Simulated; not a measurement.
# Infrared lines of MgO₂

MgO₂ in the trigonal space group R3̄m, a = 3.168 Å and c = 10.372 Å. Zone-centre modes computed with PBEsol by linear response (a plane-wave cutoff of 420 eV and 12 × 12 × 12 k-points), at the computed lattice constants. Each line is drawn with a width of 8 cm⁻¹, chosen for the plot; the lines are those of transverse modes, and the longitudinal ones of polar modes lie higher.

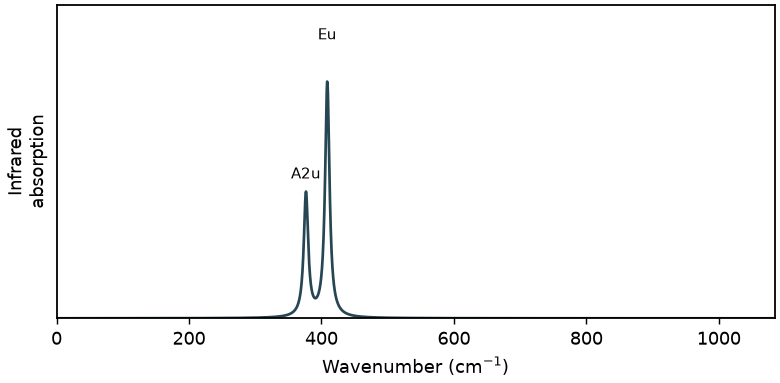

## Read from the plot

1. At which wavenumber is the strongest infrared line?
2. How many lines does the infrared spectrum show, counting those above 3 % of the strongest?

## Answers

1. 408.8 cm⁻¹.
2. Two, although there are 6 optical modes at the zone centre.

```
frequency (cm⁻¹)  modes  symmetry  infrared (strongest = 100)
           302.9      2        Eg                           0
           376.6      1       A2u                          52
           408.8      2        Eu                         100
           950.1      1       A1g                           0
```

Whether MgO₂ takes this structure at room conditions isn't tested here.

Measured cost: 2.3 min on 2 threads of Arm Neoverse V1, shared host (DFPT phonons, PBEsol, MgO2, 3 atoms, k-mesh 12×12×12, cutoff 420 eV).
